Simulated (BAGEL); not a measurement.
# C5H6 (Bicyclo[2.1.0]pent-2-ene) at HF/6-31G(d) (density fitting with cc-pvqz-jkfit, spherical functions)

Aim: the vertical ionisation energy of C5H6 (Bicyclo[2.1.0]pent-2-ene) at HF/6-31G* (density fitting with cc-pvqz-jkfit, spherical functions), from 2 runs. 

Program for the calculation: BAGEL 1.2.2.

1 further run of the same task is left out (set aside as unsound or not needed).

**Measured values to compare with.**

From NIST CCCBDB, for the gas: dipole moment 0.4 D.

The runs below are set against these values where they give the same quantity.

## 1. The molecule

The species is C5H6 (11 atoms), meant as a singlet with charge 0. As SMILES, `C1=CC2CC12`. Geometry: relaxed at PBE0-D4/def2-TZVP.

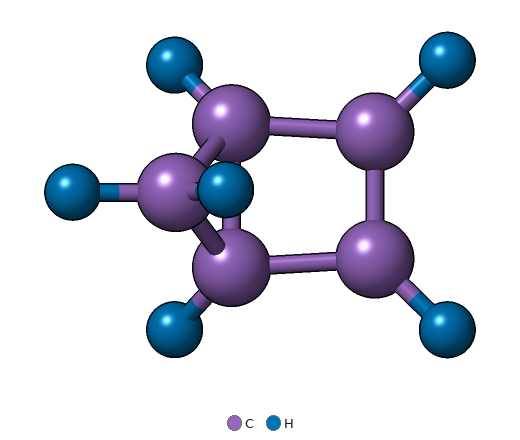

The structure, seen from a chosen angle (carbon purple, hydrogen blue).

## 2. The energy at HF/6-31G(d) (density fitting with cc-pvqz-jkfit, spherical functions)

input.json reads:

```json
{ "bagel" : [

{
  "title" : "molecule",
  "basis" : "6-31gs.json",
  "df_basis" : "cc-pvqz-jkfit",
  "angstrom" : true,
  "geometry" : [
    { "atom" : "C", "xyz" : [      -0.775430,       0.257690,      -1.077650 ] },
    { "atom" : "C", "xyz" : [      -0.823310,      -0.948120,      -0.502220 ] },
    { "atom" : "C", "xyz" : [       0.469570,      -0.737160,       0.251180 ] },
    { "atom" : "C", "xyz" : [       0.353180,       0.507710,       1.093220 ] },
    { "atom" : "C", "xyz" : [       0.523760,       0.626810,      -0.399740 ] },
    { "atom" : "H", "xyz" : [      -1.478230,       0.838770,      -1.662710 ] },
    { "atom" : "H", "xyz" : [      -1.579880,      -1.721260,      -0.441070 ] },
    { "atom" : "H", "xyz" : [       1.295670,      -1.427440,       0.353340 ] },
    { "atom" : "H", "xyz" : [      -0.604660,       0.757910,       1.537840 ] },
    { "atom" : "H", "xyz" : [       1.223850,       0.759660,       1.693780 ] },
    { "atom" : "H", "xyz" : [       1.395470,       1.085430,      -0.845960 ] }
  ]
},

{ "title" : "hf" },

{ "title" : "print", "file" : "orbitals.molden", "orbitals" : true }

]}
```

The basis set 6-31G* is read from a file made from the Basis Set Exchange's data (not shown).

Command:

```
$ BAGEL_NUM_THREADS=1 BAGEL input.json > input.out
```

What it wrote:

```text
* using 1 threads per process

  ===============================================================
  ===============================================================

  *** Geometry ***

  { "atom" : "C", "xyz" : [     -1.465350,      0.486964,     -2.036463 ] },
  { "atom" : "C", "xyz" : [     -1.555830,     -1.791687,     -0.949058 ] },
  { "atom" : "C", "xyz" : [      0.887359,     -1.393031,      0.474661 ] },
  { "atom" : "C", "xyz" : [      0.667413,      0.959433,      2.065886 ] },
  { "atom" : "C", "xyz" : [      0.989763,      1.184499,     -0.755399 ] },
  { "atom" : "H", "xyz" : [     -2.793450,      1.585046,     -3.142067 ] },
  { "atom" : "H", "xyz" : [     -2.985541,     -3.252710,     -0.833502 ] },
  { "atom" : "H", "xyz" : [      2.448461,     -2.697471,      0.667716 ] },
  { "atom" : "H", "xyz" : [     -1.142642,      1.432242,      2.906096 ] },
  { "atom" : "H", "xyz" : [      2.312741,      1.435549,      3.200780 ] },
  { "atom" : "H", "xyz" : [      2.637056,      2.051165,     -1.598633 ] },

  Number of auxiliary basis functions:      836

  Since a DF basis is specified, we compute 2- and 3-index integrals:
    o Being stored without compression. Storage requirement is 0.045 GB

  Number of basis functions:       82
  Number of electrons      :       36

    * METHOD: MOLECULE                             1.20

  *** RHF ***

  === Nuclear Repulsion ===
   161.0620011538

      * DIIS with orbital gradients will be used.

  === RHF iteration (6-31gs.json) ===
      0       -192.59106628          0.01545112           0.15
      1       -192.69295092          0.00621981           0.15
      2       -192.70790121          0.00198188           0.14
      3       -192.70958534          0.00021323           0.15
      4       -192.70961258          0.00006742           0.16
      5       -192.70961592          0.00001431           0.17
      6       -192.70961612          0.00000376           0.18
      7       -192.70961614          0.00000117           0.16
      8       -192.70961614          0.00000031           0.14
      9       -192.70961614          0.00000009           0.16
     10       -192.70961614          0.00000003           0.16
     11       -192.70961614          0.00000001           0.14
     12       -192.70961614          0.00000000           0.16
    * SCF iteration converged.

    * Permanent dipole moment:
           (   -0.058765,    -0.044394,    -0.097934) a.u.

    * METHOD: HF                                   2.35

    * METHOD: PRINT                                0.02

  ===============================================================
```

Run time: 3.9 s. Hardware: 1 thread of Intel Xeon Platinum 8259CL at 2.50GHz (Skylake/Cascade Lake), shared host; peak memory 0.17 GiB.

## 3. The doublet cation, same level

hf.json reads:

```json
{ "bagel": [

{
  "title": "molecule",
  "basis": "6-31gs.json",
  "df_basis": "cc-pvqz-jkfit",
  "angstrom": true,
  "geometry": [
    { "atom": "C", "xyz": [      -0.775430,       0.257690,      -1.077650 ] },
    { "atom": "C", "xyz": [      -0.823310,      -0.948120,      -0.502220 ] },
    { "atom": "C", "xyz": [       0.469570,      -0.737160,       0.251180 ] },
    { "atom": "C", "xyz": [       0.353180,       0.507710,       1.093220 ] },
    { "atom": "C", "xyz": [       0.523760,       0.626810,      -0.399740 ] },
    { "atom": "H", "xyz": [      -1.478230,       0.838770,      -1.662710 ] },
    { "atom": "H", "xyz": [      -1.579880,      -1.721260,      -0.441070 ] },
    { "atom": "H", "xyz": [       1.295670,      -1.427440,       0.353340 ] },
    { "atom": "H", "xyz": [      -0.604660,       0.757910,       1.537840 ] },
    { "atom": "H", "xyz": [       1.223850,       0.759660,       1.693780 ] },
    { "atom": "H", "xyz": [       1.395470,       1.085430,      -0.845960 ] }
  ]
},

{ "title": "uhf", "charge": 1, "nopen": 1 },

{ "title": "print", "file": "orbitals.molden", "orbitals": true }

]}
```

The basis set 6-31G* is read from a file made from the Basis Set Exchange's data (not shown).

Command:

```
$ BAGEL_NUM_THREADS=1 BAGEL hf.json > hf.out
```

What it wrote:

```text
* using 1 threads per process

  ===============================================================
  ===============================================================

  *** Geometry ***

  { "atom" : "C", "xyz" : [     -1.465350,      0.486964,     -2.036463 ] },
  { "atom" : "C", "xyz" : [     -1.555830,     -1.791687,     -0.949058 ] },
  { "atom" : "C", "xyz" : [      0.887359,     -1.393031,      0.474661 ] },
  { "atom" : "C", "xyz" : [      0.667413,      0.959433,      2.065886 ] },
  { "atom" : "C", "xyz" : [      0.989763,      1.184499,     -0.755399 ] },
  { "atom" : "H", "xyz" : [     -2.793450,      1.585046,     -3.142067 ] },
  { "atom" : "H", "xyz" : [     -2.985541,     -3.252710,     -0.833502 ] },
  { "atom" : "H", "xyz" : [      2.448461,     -2.697471,      0.667716 ] },
  { "atom" : "H", "xyz" : [     -1.142642,      1.432242,      2.906096 ] },
  { "atom" : "H", "xyz" : [      2.312741,      1.435549,      3.200780 ] },
  { "atom" : "H", "xyz" : [      2.637056,      2.051165,     -1.598633 ] },

  Number of auxiliary basis functions:      836

  Since a DF basis is specified, we compute 2- and 3-index integrals:
    o Being stored without compression. Storage requirement is 0.045 GB

  Number of basis functions:       82
  Number of electrons      :       36

    * METHOD: MOLECULE                             1.85

  *** Open-shell HF ***

  === Nuclear Repulsion ===
   161.0620011538

      * DIIS with orbital gradients will be used.

  === UHF iteration (6-31gs.json) ===
      0       -192.34029491          0.02416377           0.32
      1       -192.42589079          0.00615156           0.31
      2       -192.43264506          0.00214152           0.31
      3       -192.43377910          0.00100345           0.32
      4       -192.43422066          0.00061263           0.32
      5       -192.43454154          0.00049170           0.31
      6       -192.43517152          0.00032744           0.32
      7       -192.43545954          0.00014502           0.33
      8       -192.43551928          0.00008964           0.31
      9       -192.43553622          0.00004386           0.31
     10       -192.43554375          0.00002561           0.33
     11       -192.43554659          0.00001251           0.32
     12       -192.43554706          0.00000528           0.32
     13       -192.43554716          0.00000304           0.32
     14       -192.43554720          0.00000124           0.31
     15       -192.43554720          0.00000083           0.31
     16       -192.43554720          0.00000050           0.33
     17       -192.43554720          0.00000029           0.32
     18       -192.43554720          0.00000015           0.31
     19       -192.43554720          0.00000004           0.32
     20       -192.43554720          0.00000003           0.32
     21       -192.43554720          0.00000001           0.31
     22       -192.43554720          0.00000001           0.32
    * SCF iteration converged.

    * S^2 (UHF) is 0.7597

    * Permanent dipole moment:
           (    0.408609,     0.158123,     0.365287) a.u.

    * METHOD: UHF                                  7.64

    * METHOD: PRINT                                0.02

  ===============================================================
```

Run time: 9.9 s. Hardware: 1 thread of Intel Xeon Platinum 8259CL at 2.50GHz (Skylake/Cascade Lake), shared host; peak memory 0.17 GiB.

## 4. Summary of results

At HF/6-31G* (density fitting with cc-pvqz-jkfit, spherical functions):

| quantity | value |
| --- | --- |
| singlet C5H6: total energy | -192.70962 Eh |
| singlet C5H6: dipole moment | 0.31 D |
| singlet C5H6: HOMO energy | -8.61 eV |
| singlet C5H6: LUMO energy | 4.51 eV |
| singlet C5H6: HOMO–LUMO gap | 13.12 eV |
| doublet cation: total energy | -192.43555 Eh |
| doublet cation: ⟨S²⟩ | 0.760 |
| vertical ionisation energy (to the doublet cation) | 7.458 eV |

In words: Removing an electron at fixed nuclei costs 7.46 eV (720 kJ/mol). The negative HOMO energy of the first species, 8.61 eV, lies 1.15 eV above that difference. At HF/6-31G*: The measured dipole moment is 0.40 D (NIST CCCBDB); the computed value is 0.09 D (22 %) too low.
